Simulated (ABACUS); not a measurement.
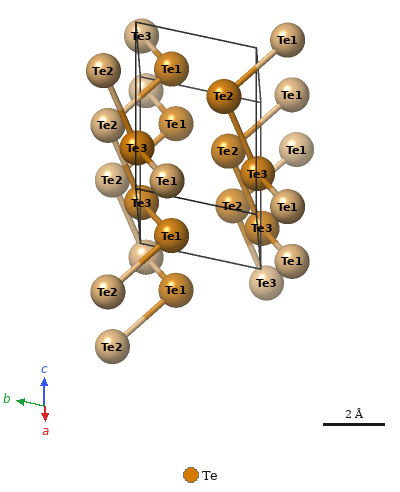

Fig. 1: The input geometry (ball-and-stick view of the cell of the calculation, repeated 2 × 1 × 1, seen at an oblique angle; neighbours outside the cell are drawn fainter; atoms are numbered from 1 in the order of the input). Near neighbours in the crystal (not all of them lie inside the picture): Te has 2 Te at 2.90 Å.

## Te: single-point calculation at one volume of an equation of state (part 1 of 2)

- system: Te (P3₁21, 3 atoms in the cell)
- method: Kohn-Sham DFT of a periodic cell, PBE, PseudoDojo NC SR 0.4.1 PBE standard, no spin polarisation (ABACUS 3.10.1)

The structure derives from an entry of the Crystallography Open Database. It belongs to a series of runs on one base structure; here: volume scaled by 1.04.

### What the program printed
```
ABACUS v3.10.1

               Atomic-orbital Based Ab-initio Computation at UStc

 ------------------------------------------------------------------------------------

 READING GENERAL INFORMATION
                           global_out_dir = OUT.Te/
                           global_in_card = INPUT
                               pseudo_dir = ./
                              orbital_dir = ./
                                    DSIZE = 4
                                    GSIZE = 1

 READING UNITCELL INFORMATION
                                    ntype = 1
                  lattice constant (Bohr) = 1.88973
              lattice constant (Angstrom) = 1

 READING ATOM TYPE 1
                               atom label = Te
                      L=0, number of zeta = 1
                      L=1, number of zeta = 1
                      L=2, number of zeta = 1
             number of atom for this type = 3

                        TOTAL ATOM NUMBER = 3
DIRECT COORDINATES
    atom                   x                   y                   z     mag                  vx                  vy                  vz
taud_Te1            0.7310000000        0.7310000000        0.0000000000  0.0000        0.0000000000        0.0000000000        0.0000000000
taud_Te2            0.0000000000        0.2690000000        0.6666666667  0.0000        0.0000000000        0.0000000000        0.0000000000
taud_Te3            0.2690000000        0.0000000000        0.3333333333  0.0000        0.0000000000        0.0000000000        0.0000000000

                          Volume (Bohr^3) = 714.292
                             Volume (A^3) = 105.847

 Lattice vectors: (Cartesian coordinate: in unit of a_0)
             +4.51261                  +0                  +0
             -2.25631            +3.90804                  +0
                   +0                  +0            +6.00196
 Reciprocal vectors: (Cartesian coordinate: in unit of 2 pi/a_0)
            +0.221601           +0.127941                  -0
                   -0           +0.255883                  -0
                   +0                  -0           +0.166612
 The esolver type has been set to : ksdft_lcao

                PAO radial cut off (Bohr) = 10

 Read in pseudopotential file is Te.upf
                     pseudopotential type = NC
          exchange-correlation functional = PBE
                 nonlocal core correction = 1
                        valence electrons = 16
                                     lmax = 2
                           number of zeta = 3
                     number of projectors = 6
                           L of projector = 0
                           L of projector = 0
                           L of projector = 1
                           L of projector = 1
                           L of projector = 2
                           L of projector = 2
     initial pseudo atomic orbital number = 27

 SETUP THE ELECTRONS NUMBER
            electron number of element Te = 16
      total electron number of element Te = 48
            AUTOSET number of electrons:  = 48
                           occupied bands = 24
                                   NLOCAL = 27
                                   NBANDS = 27
                                   NBANDS = 27
                                   NLOCAL = 27

%%%%%%%%%%%%%%%%%%%%%%%%%%%%%%%%%%%%%%%%%%%%%%%%%%%%%%%%%%%%%%%%%%%%%%%%%%%%%%%%%%%%%%%%%%%%%%%%%%%%%%%%%%
 Warning: the number of valence electrons in pseudopotential > 6 for Te: [Kr] 4d10 5s2 5p4
 Pseudopotentials with additional electrons can yield (more) accurate outcomes, but may be less efficient.
 If you're confident that your chosen pseudopotential is appropriate, you can safely ignore this warning.
%%%%%%%%%%%%%%%%%%%%%%%%%%%%%%%%%%%%%%%%%%%%%%%%%%%%%%%%%%%%%%%%%%%%%%%%%%%%%%%%%%%%%%%%%%%%%%%%%%%%%%%%%%

 SETUP THE PLANE WAVE BASIS
 energy cutoff for charge/potential (unit:Ry) = 400
            fft grid for charge/potential = [ 60, 60, 75 ]
                        fft grid division = [ 5, 5, 5 ]
        big fft grid for charge/potential = [ 12, 12, 15 ]
                                     nbxx = 576
                                     nrxx = 72000

 SETUP PLANE WAVES FOR CHARGE/POTENTIAL
                    number of plane waves = 96397
                         number of sticks = 1993

 PARALLEL PW FOR CHARGE/POTENTIAL
     PROC   COLUMNS(POT)             PW
        1            498          24098
        2            498          24098
        3            499          24103
        4            498          24098
 --------------- sum -------------------
        4           1993          96397
                            number of |g| = 3897
                                  max |g| = 36.1801
                                  min |g| = 0.196428

----------- Double Check Mixing Parameters Begin ------------
mixing_type: broyden
mixing_beta: 0.7
mixing_gg0: 1
mixing_gg0_min: 0.1
mixing_ndim: 8
----------- Double Check Mixing Parameters End ------------

 LATTICE VECTORS: (CARTESIAN COORDINATE: IN UNIT OF A0)
             +4.51261                  +0                  +0
             -2.25631            +3.90804                  +0
                   +0                  +0            +6.00196
                       right hand lattice = 1
                                   NORM_A = 4.51261
                                   NORM_B = 4.51261
                                   NORM_C = 6.00196
                           ALPHA (DEGREE) = 90
                           BETA  (DEGREE) = 90
                           GAMMA (DEGREE) = 120

 The lattice vectors have been changed (STRU_SIMPLE.cif)

(for optimal symmetric configuration:)
                             BRAVAIS TYPE = 4
                     BRAVAIS LATTICE NAME = 04. Hexagonal cell
                                    ibrav = 4
                                    IBRAV = 4
                                  BRAVAIS = HEXAGONAL CELL
                       LATTICE CONSTANT A = 4.51261
                                C/A RATIO = 1.33004
Original cell was already a primitive cell.
                        ROTATION MATRICES = 24
              PURE POINT GROUP OPERATIONS = 2
                   SPACE GROUP OPERATIONS = 6
                                       C2 = 1
                                       C3 = 0
                                       C4 = 0
                                       C6 = 0
                                       S1 = 0
                                       S3 = 0
                                       S4 = 0
                                       S6 = 0
                              POINT GROUP = C_2
                                       C2 = 3
                                       C3 = 2
                                       C4 = 0
                                       C6 = 0
                                       S1 = 0
                                       S3 = 0
                                       S4 = 0
                                       S6 = 0
               POINT GROUP IN SPACE GROUP = D_3

 SETUP K-POINTS
                                    nspin = 1
                   Input type of k points = Monkhorst-Pack(Gamma)
                                   nkstot = 245
                       right hand lattice = 1
(for reciprocal lattice: )
                             BRAVAIS TYPE = 4
                     BRAVAIS LATTICE NAME = 04. Hexagonal cell
                                    ibrav = 4
                       right hand lattice = 1
(for k-lattice: )
                             BRAVAIS TYPE = 4
                     BRAVAIS LATTICE NAME = 04. Hexagonal cell
                                    ibrav = 4
                       right hand lattice = 1
                        ROTATION MATRICES = 24
                               nkstot_ibz = 32
K-POINTS REDUCTION ACCORDING TO SYMMETRY
     IBZ    DIRECT_X    DIRECT_Y    DIRECT_Z  WEIGHT  ibz2bz
       1  0.00000000  0.00000000  0.00000000  0.0041       0
       2 -0.14285714  0.14285714  0.00000000  0.0245       1
       3 -0.28571429  0.28571429  0.00000000  0.0245       2
       4 -0.42857143  0.42857143  0.00000000  0.0245       3
       5 -0.14285714  0.28571429  0.00000000  0.0245       8
       6 -0.28571429  0.42857143  0.00000000  0.0490       9
       7  0.42857143  0.42857143  0.00000000  0.0245      10
       8  0.42857143  0.28571429  0.00000000  0.0245      16
       9  0.00000000  0.00000000  0.20000000  0.0082      49
      10 -0.14285714  0.14285714  0.20000000  0.0245      50
      11 -0.28571429  0.28571429  0.20000000  0.0245      51
      12 -0.42857143  0.42857143  0.20000000  0.0245      52
      13  0.42857143 -0.42857143  0.20000000  0.0245      53
      14  0.28571429 -0.28571429  0.20000000  0.0245      54
      15  0.14285714 -0.14285714  0.20000000  0.0245      55
      16 -0.14285714  0.28571429  0.20000000  0.0490      57
      17 -0.28571429  0.42857143  0.20000000  0.0490      58
      18  0.42857143  0.42857143  0.20000000  0.0490      59
      19  0.42857143 -0.28571429  0.20000000  0.0490      60
      20  0.42857143  0.28571429  0.20000000  0.0490      65
      21  0.00000000  0.00000000  0.40000000  0.0082      98
      22 -0.14285714  0.14285714  0.40000000  0.0245      99
      23 -0.28571429  0.28571429  0.40000000  0.0245     100
      24 -0.42857143  0.42857143  0.40000000  0.0245     101
      25  0.42857143 -0.42857143  0.40000000  0.0245     102
      26  0.28571429 -0.28571429  0.40000000  0.0245     103
      27  0.14285714 -0.14285714  0.40000000  0.0245     104
      28 -0.14285714  0.28571429  0.40000000  0.0490     106
      29 -0.28571429  0.42857143  0.40000000  0.0490     107
      30  0.42857143  0.42857143  0.40000000  0.0490     108
[... 2 further k points ...]

                               nkstot now = 32
[... K-POINTS DIRECT COORDINATES: 32 rows ...]

           k-point number in this process = 32
       minimum distributed K point number = 32
[... stars of the k points ...]

[... K-POINTS CARTESIAN COORDINATES: 32 rows ...]

[... K-POINTS DIRECT COORDINATES: 32 rows ...]

 SETUP PLANE WAVES FOR WAVE FUNCTIONS
     energy cutoff for wavefunc (unit:Ry) = 100
              fft grid for wave functions = [ 60, 60, 75 ]
                    number of plane waves = 14601
                         number of sticks = 583

 PARALLEL PW FOR WAVE FUNCTIONS
     PROC   COLUMNS(POT)             PW
        1            145           3651
        2            146           3650
        3            146           3650
        4            146           3650
 --------------- sum -------------------
        4            583          14601

 SET NONLOCAL PSEUDOPOTENTIAL PROJECTORS
 max number of nonlocal projetors among all species is 6

 -------------------------------------------
 SELF-CONSISTENT
 -------------------------------------------

 SETUP SEARCHING RADIUS FOR PROGRAM TO SEARCH ADJACENT ATOMS
                  longest orb rcut (Bohr) = 8
   longest nonlocal projector rcut (Bohr) = 2.3
                     search radius (Bohr) = 20.6
              searching radius is (Bohr)) = 20.6
         searching radius unit is (Bohr)) = 1.89
                         PeriodicBoundary = 1
                        Radius(unit:lat0) = 10.9
                                   glayer = [ 4, 4, 3 ]
                             glayer_minus = [ 3, 3, 2 ]

Find the coordinate range of the input atom(unit:lat0).
                                  min_tau = [ -20.9, -11.7, -12 ]
                                  max_tau = [ 22, 14.6, 16 ]
                                BoxNumber = [ 7, 7, 5 ]

 SETUP EXTENDED REAL SPACE GRID FOR GRID INTEGRATION
                          real space grid = [ 60, 60, 75 ]
                 big cell numbers in grid = [ 12, 12, 15 ]
             meshcell numbers in big cell = [ 5, 5, 5 ]
                        extended fft grid = [ 13, 13, 11 ]
                dimension of extened grid = [ 39, 39, 38 ]
                            UnitCellTotal = 75
              Atom number in sub-FFT-grid = 3
    Local orbitals number in sub-FFT-grid = 27
                                ParaV.nnr = 7124
                                 init_chg = atomic

 LCAO ALGORITHM --------------- ION=   1  ELEC=   1--------------------------------

 Density error is 0.0267436157982
----------------------------------------------------------
     Energy           Rydberg                 eV
----------------------------------------------------------
 E_KohnSham     -629.0075570731      -8558.0868612549
 E_Harris       -628.8403591064      -8555.8120162126
 E_Fermi        0.6538975982         8.8967332439
----------------------------------------------------------

 LCAO ALGORITHM --------------- ION=   1  ELEC=   2--------------------------------

 Density error is 0.00818555178252
----------------------------------------------------------
     Energy           Rydberg                 eV
----------------------------------------------------------
 E_KohnSham     -629.0075801982      -8558.0871758868
 E_Harris       -628.8733222409      -8556.2605026661
 E_Fermi        0.6555920372         8.9197872689
----------------------------------------------------------

 LCAO ALGORITHM --------------- ION=   1  ELEC=   3--------------------------------

 Density error is 0.00123634423969
----------------------------------------------------------
     Energy           Rydberg                 eV
----------------------------------------------------------
 E_KohnSham     -629.0078377677      -8558.0906803003
 E_Harris       -628.9621158829      -8557.4686021443
 E_Fermi        0.6570937993         8.9402197904
----------------------------------------------------------

 LCAO ALGORITHM --------------- ION=   1  ELEC=   4--------------------------------

 Density error is 0.000117957579722
----------------------------------------------------------
     Energy           Rydberg                 eV
----------------------------------------------------------
 E_KohnSham     -629.0078381062      -8558.0906849056
 E_Harris       -629.0029020575      -8558.0235265174
 E_Fermi        0.6574896082         8.9456050478
```

Launch command: `OMP_NUM_THREADS=1 mpirun -np 4 abacus > log`.
